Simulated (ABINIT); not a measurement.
# Electron bands of BN

BN, trigonal, space group R3m (No. 160), with a = 2.502 Å and c = 10.119 Å. These bands were taken from an LDA calculation by ABINIT (a plane-wave cutoff of 980 eV). Dots are the computed points. Zero is the top of the valence band.

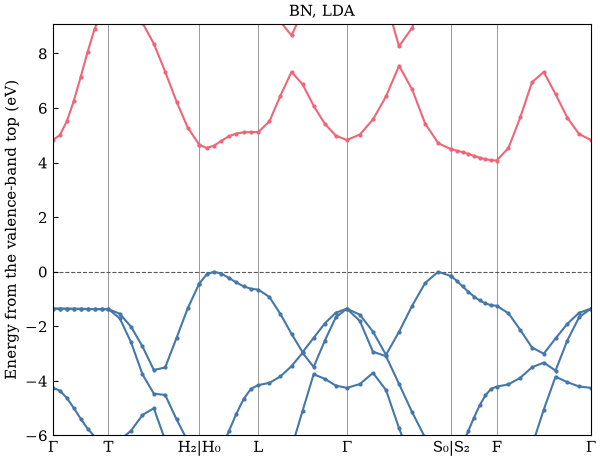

## Exercises

1. Where on the path does the valence band peak?
2. Where is the bottom of the conduction band?
3. Is the gap on this path direct, and how large is it?

## Answers

1. Between H₀ and L (about 25 % of the way from H₀). Another maximum, between S₀ and Γ (about 13 % of the way from S₀), lies only 2 meV lower.
2. At F.
3. Indirect, 4.08 eV; the smallest vertical gap is 4.62 eV.

LDA as a rule gives too small a gap, so the measured one is probably larger.

Wall times in the study that this comes from, which may hold more runs than are used here (ABINIT, LDA, BN, 2 atoms, cutoff 36 Ha), all on 4 MPI ranks of Arm Neoverse V2, shared host:

| run | k-mesh | wall time |
| --- | --- | --- |
| SCF | 10×10×10 | 15 s |
| bands | – | 5.1 s |

Each time is that of one step. Some steps read the files of earlier runs, which need not all be listed here.
